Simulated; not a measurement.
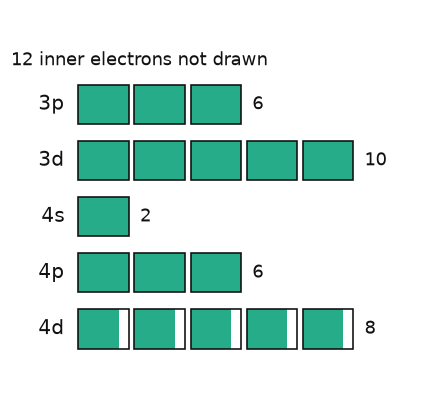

The outer shells as the input fills them: a box for each of the 2l + 1 orbitals, shaded by the share of the shell that is filled, with the electron count at the right.

Atomic calculation, with input and output: Ag³⁺

The silver ion Ag³⁺ in the configuration [Kr] 4d8. Computed at this level: scalar-relativistic Kohn-Sham, PBE, spin-unpolarised, spherical densities, finite nucleus (the in-house radial solver).

Input:
```
Z 47
configuration [Kr] 4d8
relativity scalar-relativistic
functional pbe,pbe
spin unpolarised
nucleus finite rms 4.5454 fm
c 137.035999084
```

Energies in input and log are in hartree, lengths in bohr (the nuclear radius in fm).

Output:
```
1s      1   2.0000        -932.28361089
2s      1   2.0000        -138.51156977
2p      1   6.0000        -124.39343083
3s      1   2.0000         -26.57740187
3p      1   6.0000         -21.93978489
3d      1  10.0000         -14.62723716
4s      1   2.0000          -4.91339499
4p      1   6.0000          -3.55869658
4d      1   8.0000          -1.60746341
Etot -5313.49738996227
Ekin 5520.084987719476
Encl -12781.180934757525
Eh 2095.4421268155643
Exc -147.84356973978436
err 2.9032144758526273e-09
it 15
```

Orbitals:

```
orbital  occupation  energy (eV)  ⟨r⟩ (bohr)  outer maximum (bohr)
     1s           2     −25368.7     0.03111                0.0202
     2s           2      −3769.1      0.1349                 0.114
     2p           6      −3384.9      0.1177                0.0911
     3s           2     −723.208      0.3685                 0.333
     3p           6     −597.012      0.3675                 0.326
     3d          10     −398.027      0.3457                 0.274
     4s           2     −133.700      0.9057                 0.821
     4p           6      −96.837      0.9865                 0.873
     4d           8      −43.741       1.249                  1.01
```

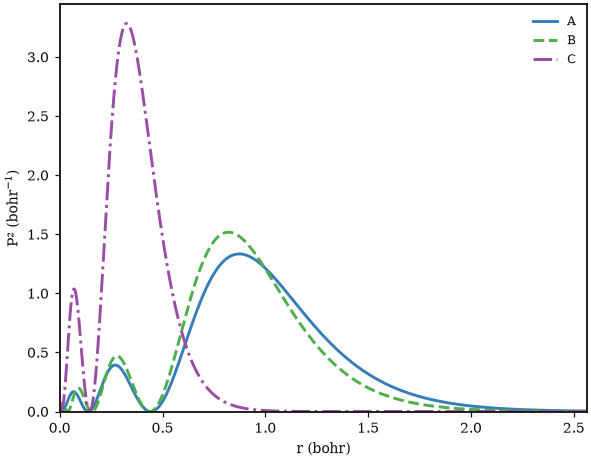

The radial probability densities P² of 3p, 4s and 4p. A is 4p; B is 4s; C is 3p. 3p: outer maximum at 0.326 bohr, ⟨r⟩ = 0.368 bohr, 1 node, eigenvalue −597.0 eV; 4s: outer maximum at 0.821 bohr, ⟨r⟩ = 0.906 bohr, 3 nodes, eigenvalue −133.7 eV; 4p: outer maximum at 0.873 bohr, ⟨r⟩ = 0.987 bohr, 2 nodes, eigenvalue −96.8 eV.

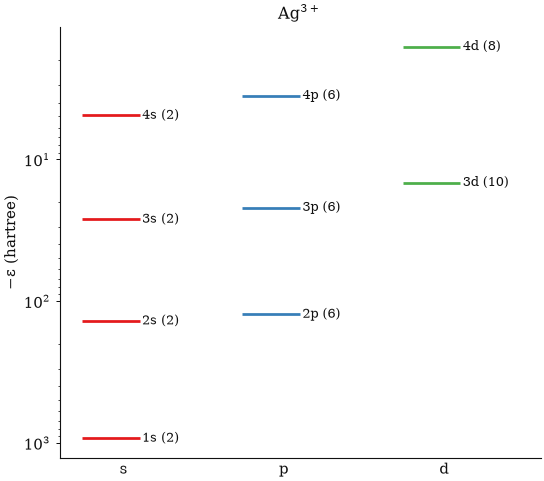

All occupied levels, on a logarithmic scale of binding energy, are drawn (occupations in brackets). The highest occupied level is 4d at −1.61 hartree. The highest 4 occupied levels, from the top down, are 4d (−1.61 hartree), 4p (−3.56 hartree), 4s (−4.91 hartree), 3d (−14.63 hartree).

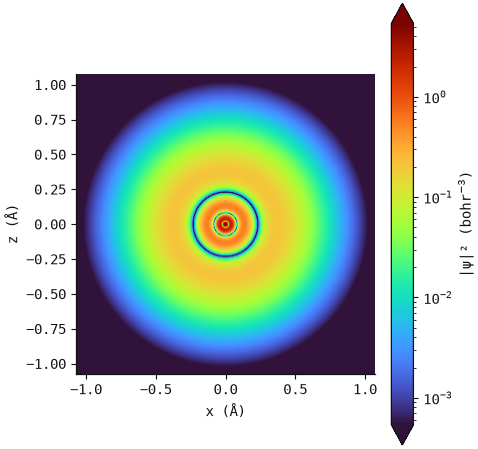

One occupied orbital is shown. In the xz plane through the nucleus, the colour gives |ψ|² on a logarithmic scale. (1 bohr = 0.529 Å.) The radial function comes from the spherical calculation and is multiplied by a real spherical harmonic; the overall sign is chosen so that the largest lobe of P(r) is positive; at the scalar-relativistic level it is the large component. It is 4s. It has no angular node and 3 radial nodes, at r = 0.0391, 0.157 and 0.438 bohr; only the outer 2 can be made out at this scale. The outermost maximum of P² lies at 0.821 bohr, ⟨r⟩ = 0.906 bohr, 90 % of the charge lies within 1.31 bohr, and the eigenvalue is −133.7 eV, with 2 electrons in the shell.

Summary:

- outcome: converged
- total energy: −5313.4974 hartree
- kinetic energy: 5520.0850 hartree
- electron–nucleus energy: −12781.1809 hartree
- Hartree energy: 2095.4421 hartree
- exchange–correlation energy: −147.843570 hartree
- radius at density 0.001 e/bohr³: 3.08 bohr
- SCF iterations: 15
- hardware: 1 CPU thread, shared host

The run behind this took 0.1 s of wall time on one thread (processor not recorded).
